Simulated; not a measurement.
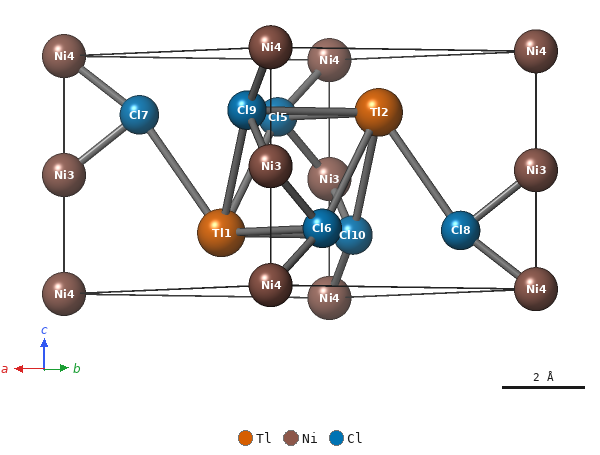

**Figure 1.** The starting structure (ball-and-stick view of the cell of the calculation, seen at an oblique angle; atoms are numbered from 1 in the order of the input).

**Geometry relaxation of TlNiCl₃ (part 1 of 3)**

The run: geometry relaxation of TlNiCl₃ (P6₃/mmc, 10 atoms in the cell). Method and program: DFT PBE+D3(BJ), scalar-relativistic, plane waves, PAW, spin-polarised.

The structure derives from a Materials Project entry. Figures and captions count atoms from 1; the log counts them from 0 in places.

### The program's output
```
Engine: dft, aarch64-unknown-linux-gnu
Pseudopotentials: kind: paw
Pseudopotential: Tl, paw, valence charge 13, recommended cutoff 420 eV (normal), Tl.paw
Pseudopotential: Ni, paw, valence charge 18, recommended cutoff 420 eV (normal), Ni.paw
Pseudopotential: Cl, paw, valence charge 7, recommended cutoff 420 eV (normal), Cl.paw
Functional definition: PBE
  parameter kappa = 0.804
  parameter beta = 0.06672455060314922
  exchange = pbe_x(kappa = kappa, mu = beta*pi^2/3)
  correlation = pbe_c(beta = beta)
Crystal: 10 atoms, lattice volume = 238.928 Å³
Basis set: ecut = 420 eV, 4651 PW (Γ), exchange–correlation on 96×96×80 points (8 copies of the dense FFT grid, shifted against one another)
Bands: 65, of which v1, the nominal top of the filled ones, is band 52 counted from 1 (51 counted from 0)
Symmetry: 24 space group operations
Space group: P63/mmc (ITA 194), of the structure as read, at distance tolerance 6.2e-5 Å
Magnetic group: BNS 194.263 (UNI 1493), of the structure as read, at distance tolerance 6.2e-5 Å
k-points: 21 of 144
Non-local potential: Tl, projectors of the file, l = 0: 2, l = 1: 2, l = 2: 2, l = 3: 1
Non-local potential: Ni, projectors of the file, l = 0: 3, l = 1: 2, l = 2: 3, l = 3: 1
Non-local potential: Cl, projectors of the file, l = 0: 2, l = 1: 2, l = 2: 2
PAW form: soft (Blöchl's): semilocal exchange-correlation on the pseudo side does not see the compensation charge
PAW one-centre angular grid: Tl, 590 points (default); XC on 64 Gauss nodes
PAW one-centre angular grid: Ni, 590 points (default); XC on 64 Gauss nodes
PAW one-centre angular grid: Cl, 110 points (default); XC on 64 Gauss nodes
Initial density: superposition of atomic densities (chi_scale 0.1, normalization cell, long waves kept (reshape's long-wave potential 0.03 eV rms))
Starting moments: Σ|m| = 4.12 μB on 8 of 10 sites
Initial wavefunctions: pseudopotential atomic-orbital guess
Functional: x = pbe(κ = 0.804, μ = 0.2195149727645171), c = pbe(β = 0.06672455060314922)
SCF iter   1: F=—  HF=-41056.532170 eV  |F-HF|=—  |Δ(HF+E_count)|=         —  Δρ=8.24e-2 (↑8.24e-2 ↓4.88e-2)  dr2=4.00e1  dr2_m=8.70e-1  M=-3.980 μB ∫|m|=3.986 μB  β_m=0.30  ethr=3.10e-3  ⟨swp⟩=8.0  Hψ=10827  notcnv=0
Mixer restart at iter 1: flushing history
preconditioner: auto → Kerker (q_TF=auto, 2.375 Å⁻¹)  [metal: Δε(μ)=0.023 eV  Ē_g=11.148 eV  σ=0.020 eV  W_gap=0.46  n_scr=58 (ndim 8)  ℏωp=22.5 eV  f_vac=0.010  D(μ)=1.35/eV (n_scr^D=0)]
spin=Collinear: Kerker preconditioning applied to the charge; magnetization (m = ρ↑ − ρ↓) channel mixes plain (no charge-response kernel on spin).
SCF iter   2: F=—  HF=-41055.262489 eV  |F-HF|=—  |Δ(HF+E_count)|=    1.27e0  Δρ=2.95e-2 (↑2.95e-2 ↓1.79e-2)  dr2=7.37e0  dr2_m=2.70e-1  M=-4.000 μB ∫|m|=4.045 μB  β_m=0.36  ethr=3.10e-3  ⟨swp⟩=3.5  Hψ=6134  notcnv=0  defer=189
preconditioner: auto → Resta (q_TF=auto, 2.375 Å⁻¹)  ε∞=5.2  [insulator: Δε(μ)=0.267 eV  Ē_g=11.010 eV  σ=0.020 eV  W_gap=1.00  n_scr=58 (ndim 8)  ℏωp=22.5 eV  f_vac=0.010  D(μ)=0.00/eV (n_scr^D=0)  ε∞_Penn≈5.2]
spin=Collinear: Resta preconditioning applied to the charge; magnetization (m = ρ↑ − ρ↓) channel mixes plain (no charge-response kernel on spin).
SCF iter   3: F=—  HF=-41054.822607 eV  |F-HF|=—  |Δ(HF+E_count)|=   4.40e-1  Δρ=1.58e-2 (↑1.58e-2 ↓9.16e-3)  dr2=1.98e0  dr2_m=9.51e-2  M=-4.000 μB ∫|m|=4.078 μB  β_m=0.50  ethr=3.10e-3  ⟨swp⟩=3.4  Hψ=5126  notcnv=0  defer=193
SCF iter   4: F=—  HF=-41055.003141 eV  |F-HF|=—  |Δ(HF+E_count)|=   1.81e-1  Δρ=9.56e-3 (↑9.56e-3 ↓3.69e-3)  dr2=2.26e-1  dr2_m=3.16e-2  M=-4.000 μB ∫|m|=4.136 μB  β_m=0.75  ethr=1.90e-3  ⟨swp⟩=3.0  Hψ=5259  notcnv=0  defer=203
SCF iter   5: F=—  HF=-41055.257094 eV  |F-HF|=—  |Δ(HF+E_count)|=         —  Δρ=5.59e-3 (↑5.59e-3 ↓6.94e-4)  dr2=7.11e-2  dr2_m=1.57e-2  M=-4.000 μB ∫|m|=4.146 μB  β_m=0.75  ethr=2.17e-4  ⟨swp⟩=2.1  Hψ=4445  notcnv=0  defer=207
Mixer restart at iter 5: flushing history
SCF iter   6: F=—  HF=-41055.293121 eV  |F-HF|=—  |Δ(HF+E_count)|=   3.60e-2  Δρ=4.36e-3 (↑4.36e-3 ↓4.27e-3)  dr2=9.89e-2  dr2_m=1.58e-4  M=-4.000 μB ∫|m|=4.140 μB  β_m=0.58  ethr=6.83e-5  ⟨swp⟩=3.0  Hψ=5602  notcnv=0  defer=199
SCF iter   7: F=—  HF=-41055.262641 eV  |F-HF|=—  |Δ(HF+E_count)|=   3.05e-2  Δρ=1.65e-3 (↑1.65e-3 ↓3.80e-4)  dr2=6.07e-3  dr2_m=1.73e-3  M=-4.000 μB ∫|m|=4.144 μB  β_m=0.66  ethr=6.83e-5  ⟨swp⟩=2.5  Hψ=5604  notcnv=0  defer=199
SCF iter   8: F=—  HF=-41055.263597 eV  |F-HF|=—  |Δ(HF+E_count)|=   9.57e-4  Δρ=1.89e-4 (↑1.33e-4 ↓1.89e-4)  dr2=2.11e-4  dr2_m=1.14e-5  M=-4.000 μB ∫|m|=4.144 μB  β_m=0.83  ethr=5.83e-6  ⟨swp⟩=2.3  Hψ=4237  notcnv=0  defer=199
SCF iter   9: F=—  HF=-41055.263820 eV  |F-HF|=—  |Δ(HF+E_count)|=   2.23e-4  Δρ=6.58e-5 (↑6.58e-5 ↓5.08e-5)  dr2=2.30e-5  dr2_m=3.57e-6  M=-4.000 μB ∫|m|=4.144 μB  β_m=0.91  ethr=2.03e-7  ⟨swp⟩=2.0  Hψ=4061  notcnv=0  defer=199
SCF iter  10: F=—  HF=-41055.263836 eV  |F-HF|=—  |Δ(HF+E_count)|=   1.54e-5  Δρ=1.02e-5 (↑1.02e-5 ↓7.59e-6)  dr2=8.39e-7  dr2_m=2.40e-8  M=-4.000 μB ∫|m|=4.144 μB  β_m=0.96  ethr=2.21e-8  ⟨swp⟩=2.0  Hψ=4540  notcnv=0  defer=199
SCF iter  11: F=—  HF=-41055.263837 eV  |F-HF|=—  |Δ(HF+E_count)|=   1.77e-6  Δρ=3.51e-6 (↑3.51e-6 ↓1.77e-6)  dr2=6.43e-8  dr2_m=2.80e-9  M=-4.000 μB ∫|m|=4.144 μB  β_m=0.98  ethr=8.07e-10  ⟨swp⟩=2.0  Hψ=4533  notcnv=0  defer=199
SCF iter  12: F=-41055.263837 eV  HF=-41055.263837 eV  |F-HF|=2.68e-9  |Δ(HF+E_count)|=   5.55e-8  Δρ=8.19e-7 (↑8.19e-7 ↓5.73e-7)  dr2=4.59e-9  dr2_m=9.09e-11  M=-4.000 μB ∫|m|=4.144 μB  ethr=6.18e-11  ⟨swp⟩=13.9  Hψ=19698  notcnv=0
WARN: dispersion: an atom stands within reach of a switch of its C6 between two reference coordination numbers of its element: through that C6 alone, e_disp changes by 0.025 eV or more while the distances to its neighbours run over a stretch of 0.05 Å that contains this geometry (sites counted from 0 in the run's list of atoms or, in a supercell that it derives, in that cell's: here a list of 10) — site 0 (Tl): coordination number 1.538 (about 1.28 to 1.80 with every neighbour 0.05 Å farther or nearer), switch near 1.428 between the references 1.930 (weight 0.71) and 0.927 (weight 0.29), e_disp changing by some 0.09 eV; site 1 (Tl): coordination number 1.538 (about 1.28 to 1.80 with every neighbour 0.05 Å farther or nearer), switch near 1.428 between the references 1.930 (weight 0.71) and 0.927 (weight 0.29), e_disp changing by some 0.09 eV; some 0.18 eV in sum. This is how the published method behaves, and the energy and the forces stay consistent. Where you compare this geometry's total energy with another's, compare their components.e_disp too, and, where the geometries are yours to choose, keep both on one side of the switch, which a site's coordination number tells: a relaxation that ends in reach of it can search the other side under relax.adjacent_minimum: search, except where no move that the cell, the constraints and the symmetry allow carries the atom there
SCF 1 converged in 12 iterations: F = -41055.263837 eV  dr2 = 4.59e-9
  greatest PAW one-centre occupation: 1.002 electrons in one spin orbital (limit 2), on the Ni atom at site 3 (counted from 0), in its partial waves of l = 1
relax step   1: F+E_penalty+E_count = -41055.26383742 eV  Δ(F+E_penalty+E_count) = +0.000e0 eV  max|allowed force component| = 1.352e-1 eV/Å  Δτ_max = 0.0000 Å  P = +1.873 GPa  Ω = 238.928 Å³  (12 SCF iters, dr2 threshold 1.00e-7 eV, accepted)
Crystal: 10 atoms, lattice volume = 257.190 Å³
Basis set: ecut = 420 eV, 5017 PW (Γ), exchange–correlation on 96×96×80 points (8 copies of the dense FFT grid, shifted against one another)
Initial density: handed on by an earlier stage of this run
Starting moments: Σ|m| = 4.12 μB on 8 of 10 sites; this step starts from the density that it was given
Initial wavefunctions: those handed on with the density
iter 1 solved again at ethr=3.29e-4 eV; its pass at ethr=3.10e-3 eV (dr2=3.42e-1 eV) is discarded
SCF iter   1: F=—  HF=-41055.378329 eV  |F-HF|=—  |Δ(HF+E_count)|=         —  Δρ=6.16e-3 (↑6.16e-3 ↓3.34e-3)  dr2=3.35e-1  dr2_m=6.85e-3  M=-4.000 μB ∫|m|=4.166 μB  β_m=0.30  ethr=3.29e-4  ⟨swp⟩=2.3  Hψ=15205  notcnv=0
preconditioner: auto → Resta (q_TF=auto, 2.346 Å⁻¹)  ε∞=5.0  [insulator: Δε(μ)=1.105 eV  Ē_g=10.844 eV  σ=0.020 eV  W_gap=1.00  n_scr=58 (ndim 8)  ℏωp=21.7 eV  f_vac=0.069  D(μ)=0.00/eV (n_scr^D=0)  ε∞_Penn≈5.0]
spin=Collinear: Resta preconditioning applied to the charge; magnetization (m = ρ↑ − ρ↓) channel mixes plain (no charge-response kernel on spin).
SCF iter   2: F=—  HF=-41055.344701 eV  |F-HF|=—  |Δ(HF+E_count)|=   3.36e-2  Δρ=2.39e-3 (↑2.39e-3 ↓1.67e-3)  dr2=5.68e-2  dr2_m=1.93e-3  M=-4.000 μB ∫|m|=4.158 μB  β_m=0.34  ethr=3.22e-4  ⟨swp⟩=3.0  Hψ=3968  notcnv=0
SCF iter   3: F=—  HF=-41055.334164 eV  |F-HF|=—  |Δ(HF+E_count)|=   1.05e-2  Δρ=1.46e-3 (↑1.46e-3 ↓8.80e-4)  dr2=2.19e-2  dr2_m=7.47e-4  M=-4.000 μB ∫|m|=4.155 μB  β_m=0.44  ethr=5.47e-5  ⟨swp⟩=2.3  Hψ=4529  notcnv=0  defer=197
SCF iter   4: F=—  HF=-41055.329804 eV  |F-HF|=—  |Δ(HF+E_count)|=   4.36e-3  Δρ=1.05e-3 (↑1.05e-3 ↓3.84e-4)  dr2=4.07e-3  dr2_m=4.47e-4  M=-4.000 μB ∫|m|=4.150 μB  β_m=0.72  ethr=2.10e-5  ⟨swp⟩=2.5  Hψ=4214  notcnv=0  defer=211
SCF iter   5: F=—  HF=-41055.331423 eV  |F-HF|=—  |Δ(HF+E_count)|=   1.62e-3  Δρ=1.15e-4 (↑9.39e-5 ↓1.15e-4)  dr2=1.18e-4  dr2_m=4.93e-6  M=-4.000 μB ∫|m|=4.150 μB  β_m=0.79  ethr=3.92e-6  ⟨swp⟩=2.0  Hψ=4222  notcnv=0  defer=211
SCF iter   6: F=—  HF=-41055.331425 eV  |F-HF|=—  |Δ(HF+E_count)|=   2.43e-6  Δρ=1.09e-4 (↑1.09e-4 ↓4.49e-5)  dr2=4.52e-5  dr2_m=3.35e-6  M=-4.000 μB ∫|m|=4.150 μB  β_m=0.89  ethr=1.13e-7  ⟨swp⟩=2.1  Hψ=4534  notcnv=0  defer=211
SCF iter   7: F=—  HF=-41055.331442 eV  |F-HF|=—  |Δ(HF+E_count)|=   1.73e-5  Δρ=4.39e-5 (↑4.39e-5 ↓1.65e-5)  dr2=7.21e-6  dr2_m=5.95e-7  M=-4.000 μB ∫|m|=4.150 μB  β_m=0.93  ethr=4.34e-8  ⟨swp⟩=2.1  Hψ=3864  notcnv=0  defer=211
SCF iter   8: F=—  HF=-41055.331443 eV  |F-HF|=—  |Δ(HF+E_count)|=   2.34e-7  Δρ=3.61e-6 (↑3.61e-6 ↓3.30e-6)  dr2=1.43e-7  dr2_m=2.11e-9  M=-4.000 μB ∫|m|=4.150 μB  β_m=0.97  ethr=6.93e-9  ⟨swp⟩=2.0  Hψ=4094  notcnv=0  defer=211
SCF iter   9: F=-41055.331443 eV  HF=-41055.331443 eV  |F-HF|=2.33e-9  |Δ(HF+E_count)|=   1.45e-7  Δρ=1.83e-6 (↑1.83e-6 ↓1.03e-6)  dr2=1.92e-8  dr2_m=7.72e-10  M=-4.000 μB ∫|m|=4.150 μB  ethr=1.38e-10  ⟨swp⟩=12.1  Hψ=19607  notcnv=0
SCF 2 converged in 9 iterations: F = -41055.331443 eV  dr2 = 1.92e-8
relax step   2: F+E_penalty+E_count = -41055.33144282 eV  Δ(F+E_penalty+E_count) = -6.761e-2 eV  max|allowed force component| = 1.549e-1 eV/Å  Δτ_max = 0.0749 Å  P = -1.129 GPa  Ω = 257.190 Å³  energy of the carried Pulay correction = -2.594e-3 eV  (9 SCF iters, dr2 threshold 1.00e-6 eV, accepted)
Crystal: 10 atoms, lattice volume = 249.475 Å³
Basis set: ecut = 420 eV, 4933 PW (Γ), exchange–correlation on 96×96×80 points (8 copies of the dense FFT grid, shifted against one another)
iter 1 solved again at ethr=3.66e-5 eV; its pass at ethr=3.10e-3 eV (dr2=3.81e-2 eV) is discarded
```

Cost: the PBE+D3(BJ) cell relaxation behind this (10 atoms in its input) took 2.3 min of wall time on 2 threads of Arm Neoverse V1, with a peak memory of 0.88 GiB. Command: `dft run input.yaml --threads 2 --pin off --max-ram 5120MiB --backend cpu --events-out ev --progress --plain --runs-dir out`. The host was shared with other jobs. The program was a development build.
